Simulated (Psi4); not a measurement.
# revPBE/def2-TZVP run of CH2N2 (cyanamide)

What is the energy change on altering one bond length of CH2N2 (cyanamide) at revPBE/def2-TZVP? The job is set up through a Python script.

The results are computed with Psi4 1.11.

**Measured values to compare with.**

From NIST CCCBDB, for the gas: dipole moment 4.32 D.

How close the calculation comes is told below.

## 1. The structure to begin with

CH2N2: 5 atoms, total charge 0, spin state singlet. As SMILES, `N#CN`. The coordinates come from a PBE0-D4/def2-TZVP relaxation.

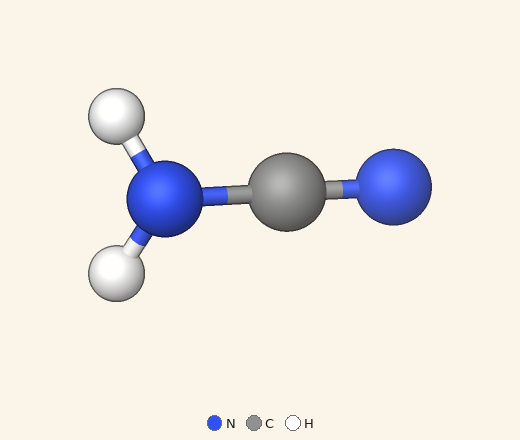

Viewed from a chosen angle; nitrogen blue, carbon grey, hydrogen white.

## 2. Energy and forces at revPBE/def2-TZVP

File run.py:

```python
import psi4

psi4.set_memory(2200000000)
psi4.set_num_threads(1)
psi4.set_output_file('output.dat', False)

m = psi4.geometry("""
0 1
N      0.447810    -1.270520     1.345510
C      0.216740    -0.523780     0.496350
N     -0.007960     0.313840    -0.518670
H     -0.900000     0.205110    -0.976640
H      0.243420     1.275350    -0.346570
units angstrom
symmetry c1
no_reorient
no_com
""")

psi4.set_options({
    'puream': True,
    'e_convergence': 1e-09,
    'd_convergence': 1e-08,
    'scf_type': 'pk',
    'dft_radial_points': 99,
    'dft_spherical_points': 590,
})

E, wfn = psi4.gradient("revpbe/def2-TZVP", return_wfn=True)
psi4.oeprop(wfn, "MULLIKEN_CHARGES", "WIBERG_LOWDIN_INDICES", "QUADRUPOLE", title="REVPBE")
print('gradient / Eh bohr^-1')
print(E.np.round(6))
print(f'energy = {wfn.energy():.10f} Eh')
```

Command:

```console
python run.py
```

output.dat:

```text
[...]
  Running in c1 symmetry.
[...]
  Nuclear repulsion =   59.596520300164052
[...]
  Multiplicity = 1
[...]
  Nalpha       = 11
  Nbeta        = 11
[...]
    Number of basis functions: 105
[...]
   @RKS iter   1:  -148.45591456402133   -1.29723e-01   8.73444e-03 ADIIS/DIIS
[...]
   @RKS iter  11:  -148.80909083001279   -7.36691e-11   5.07346e-09 DIIS
[...]
    Orbital Energies [Eh]
    ---------------------
    Doubly Occupied:
       1A    -14.058555     2A    -13.976526     3A     -9.946278
       4A     -0.893649     5A     -0.807252     6A     -0.553898
       7A     -0.517815     8A     -0.360842     9A     -0.306034
      10A     -0.297485    11A     -0.240880
[...]
  @RKS Final Energy:  -148.80909083001279
   => Energetics <=
    Nuclear Repulsion Energy =             59.5965203001640518
    One-Electron Energy =                -318.5074162290799222
    Two-Electron Energy =                 130.0300116712247984
    DFT Exchange-Correlation Energy =     -19.9282065723217272
    Empirical Dispersion Energy =           0.0000000000000000
    VV10 Nonlocal Energy =                  0.0000000000000000
    Total Energy =                       -148.8090908300127921
[...]
  -Total Gradient:
     Atom            X                  Y                   Z
    ------   -----------------  -----------------  -----------------
       1       -0.008037840496     0.025274523288    -0.028344860944
       2        0.005792800341    -0.016673439230     0.017807302068
       3       -0.003221733467    -0.000990682100     0.007514173601
       4        0.006876202323     0.000069516844     0.003794313615
       5       -0.001409149720    -0.007680227167    -0.000770911457
[...]
 Multipole Moments:
 ------------------------------------------------------------------------------------
     Multipole            Electronic (a.u.)      Nuclear  (a.u.)        Total (a.u.)
 ------------------------------------------------------------------------------------
 L = 1.  Multiply by 2.5417464519 to convert [e a0] to [Debye]
 Dipole X            :         -7.6643644            7.0350913           -0.6292731
 Dipole Y            :         17.1033822          -15.7961829            1.3071993
 Dipole Z            :        -15.1432836           14.0647969           -1.0784867
 Magnitude           :                                                    1.8077302
 L = 2.  Multiply by 1.3450342976 to convert [e a0^2] to [Debye ang]
 Quadrupole XX       :        -21.7226360            9.1251090          -12.5975270
 Quadrupole XY       :         17.4819729          -16.2677925            1.2141804
[...]
  Mulliken Charges: (a.u.)
   Center  Symbol    Alpha    Beta     Spin     Total
       1     N     3.49566  3.49566  0.00000  0.00868
       2     C     3.06636  3.06636  0.00000 -0.13272
       3     N     3.69690  3.69690  0.00000 -0.39379
       4     H     0.37054  0.37054  0.00000  0.25891
       5     H     0.37054  0.37054  0.00000  0.25891
   Total alpha = 11.00000, Total beta = 11.00000, Total charge = -0.00000
  Wiberg Bond Indices using Orthogonal Lowdin Orbitals:
[...]
```

On the terminal:

```text
gradient / Eh bohr^-1
[[-8.0380e-03  2.5275e-02 -2.8345e-02]
 [ 5.7930e-03 -1.6673e-02  1.7807e-02]
 [-3.2220e-03 -9.9100e-04  7.5140e-03]
 [ 6.8760e-03  7.0000e-05  3.7940e-03]
 [-1.4090e-03 -7.6800e-03 -7.7100e-04]]
energy = -148.8090908300 Eh
```

Run time: 15 s. Hardware: 1 thread of Intel Xeon 6975P-C (Granite Rapids), shared host; peak memory 0.82 GiB.

## 3. The distorted shape

File run.py:

```python
import psi4

psi4.set_memory('2200 MB')
psi4.set_num_threads(1)
psi4.set_output_file('output.dat', False)

molecule = psi4.geometry("""
0 1
N      0.515226    -1.521827     1.650041
C      0.284156    -0.775087     0.800881
N     -0.007960     0.313840    -0.518670
H     -0.900000     0.205110    -0.976640
H      0.243420     1.275350    -0.346570
symmetry c1
""")

psi4.set_options({
    'basis': 'def2-TZVP',
    'puream': True,
    'e_convergence': 1e-09,
    'd_convergence': 1e-08,
    'scf_type': 'pk',
    'dft_radial_points': 99,
    'dft_spherical_points': 590,
})

e_tot, wfn = psi4.gradient("revpbe", molecule=molecule, return_wfn=True)
psi4.oeprop(wfn, "QUADRUPOLE", "MULLIKEN_CHARGES", "MAYER_INDICES", title="REVPBE")
print('gradient / Eh bohr^-1')
print(e_tot.np.round(6))
print(f'energy = {wfn.energy():.10f} Eh')
for k, v in sorted(psi4.core.scalar_variables().items()):
    print(f'{k:45s} {v:18.10f}')
```

Command:

```console
python run.py
```

output.dat:

```text
[...]
  Running in c1 symmetry.
[...]
  Nuclear repulsion =   53.547370519131960
[...]
  Multiplicity = 1
[...]
  Nalpha       = 11
  Nbeta        = 11
[...]
    Number of basis functions: 105
[...]
   @RKS iter   1:  -148.40938020673289   -4.08873e-01   8.65437e-03 ADIIS/DIIS
[...]
   @RKS iter  12:  -148.74571550517189   -2.07478e-11   4.02720e-09 DIIS
[...]
    Orbital Energies [Eh]
    ---------------------
    Doubly Occupied:
       1A    -14.066265     2A    -14.008089     3A     -9.980706
       4A     -0.844864     5A     -0.808482     6A     -0.485024
       7A     -0.483877     8A     -0.333763     9A     -0.327432
      10A     -0.320071    11A     -0.254419
[...]
  @RKS Final Energy:  -148.74571550517189
   => Energetics <=
    Nuclear Repulsion Energy =             53.5473705191319596
    One-Electron Energy =                -306.4791563101156271
    Two-Electron Energy =                 123.9530097101226431
    DFT Exchange-Correlation Energy =     -19.7669394243108663
    Empirical Dispersion Energy =           0.0000000000000000
    VV10 Nonlocal Energy =                  0.0000000000000000
    Total Energy =                       -148.7457155051718871
[...]
  -Total Gradient:
     Atom            X                  Y                   Z
    ------   -----------------  -----------------  -----------------
       1       -0.008134146605     0.021818445235    -0.022300132129
       2        0.035945574934    -0.100848820307     0.106070845992
       3       -0.038317660388     0.073756423480    -0.055764079662
       4        0.012049435344     0.008995297275    -0.010258678673
       5       -0.001542918125    -0.003721614480    -0.017748016787
[...]
 Multipole Moments:
 ------------------------------------------------------------------------------------
     Multipole            Electronic (a.u.)      Nuclear  (a.u.)        Total (a.u.)
 ------------------------------------------------------------------------------------
 L = 1.  Multiply by 2.5417464519 to convert [e a0] to [Debye]
 Dipole X            :          0.4732816           -1.0551891           -0.5819075
 Dipole Y            :         -1.3570088            2.4911420            1.1341332
 Dipole Z            :          1.4461373           -2.3165986           -0.8704613
 Magnitude           :                                                    1.5435600
 L = 2.  Multiply by 1.3450342976 to convert [e a0^2] to [Debye ang]
 Quadrupole XX       :        -20.5456785            8.0886423          -12.4570362
 Quadrupole XY       :         15.4035125          -15.3723453            0.0311672
[...]
  Mulliken Charges: (a.u.)
   Center  Symbol    Alpha    Beta     Spin     Total
       1     N     3.49197  3.49197  0.00000  0.01607
       2     C     3.05070  3.05070  0.00000 -0.10139
       3     N     3.71273  3.71273  0.00000 -0.42545
       4     H     0.37231  0.37231  0.00000  0.25539
       5     H     0.37230  0.37230  0.00000  0.25539
   Total alpha = 11.00000, Total beta = 11.00000, Total charge = -0.00000
  Mayer Bond Indices:
[...]
```

The script printed:

```text
gradient / Eh bohr^-1
[[-0.008134  0.021818 -0.0223  ]
 [ 0.035946 -0.100849  0.106071]
 [-0.038318  0.073756 -0.055764]
 [ 0.012049  0.008995 -0.010259]
 [-0.001543 -0.003722 -0.017748]]
energy = -148.7457155052 Eh
CURRENT ENERGY                                   -148.7457155052
CURRENT REFERENCE ENERGY                         -148.7457155052
DD SOLVATION ENERGY                                 0.0000000000
DFT FUNCTIONAL TOTAL ENERGY                      -148.7457155052
DFT TOTAL ENERGY                                 -148.7457155052
DFT VV10 ENERGY                                     0.0000000000
DFT XC ENERGY                                     -19.7669394243
GRID ELECTRONS ALPHA                               10.9999999897
GRID ELECTRONS BETA                                10.9999999897
GRID ELECTRONS TOTAL                               21.9999999793
NUCLEAR REPULSION ENERGY                           53.5473705191
ONE-ELECTRON ENERGY                              -306.4791563101
PCM POLARIZATION ENERGY                             0.0000000000
PE ENERGY                                           0.0000000000
SCF ITERATION ENERGY                             -148.7457155052
SCF ITERATIONS                                     12.0000000000
SCF TOTAL ENERGY                                 -148.7457155052
TWO-ELECTRON ENERGY                               123.9530097101
XC GRID RADIAL POINTS                              99.0000000000
XC GRID SPHERICAL POINTS                          590.0000000000
XC GRID TOTAL POINTS                           280511.0000000000
```

Wall time 15 s (1 thread of Intel Xeon 6975P-C (Granite Rapids), shared host); peak memory 0.81 GiB.

## 4. What came out

At revPBE/def2-TZVP:

| quantity | value |
| --- | --- |
| first shape: total energy | -148.80909 Eh |
| first shape: dipole moment | 4.59 D |
| first shape: HOMO energy | -6.55 eV |
| first shape: LUMO energy | -0.64 eV |
| first shape: HOMO–LUMO gap | 5.91 eV |
| first shape: largest force on an atom | 1.996 eV/Å |
| distorted shape: total energy | -148.74572 Eh |
| distorted shape: dipole moment | 3.92 D |
| distorted shape: HOMO energy | -6.92 eV |
| distorted shape: LUMO energy | -2.62 eV |
| distorted shape: HOMO–LUMO gap | 4.30 eV |
| distorted shape: largest force on an atom | 7.750 eV/Å |
| energy change with the C2–N3 bond stretched from 1.335 to 1.736 Å | 1.725 eV |

**Reading.** With the C2–N3 bond stretched from 1.335 to 1.736 Å the energy rises by 1.72 eV (40 kcal/mol). The first shape isn't relaxed at this level, so the change isn't measured from a minimum. The largest force (first shape) is 2.00 eV/Å: the shape isn't a stationary point for this species at this level. Mulliken charges (first shape) run from -0.39 on N3 to +0.26 on H4; they depend strongly on the basis. Experiment gives 4.32 D for the dipole moment (NIST CCCBDB), so the computed value is 0.27 D (6 %) too high. Mulliken charges (distorted shape) run from -0.43 on N3 to +0.26 on H4; they depend strongly on the basis.
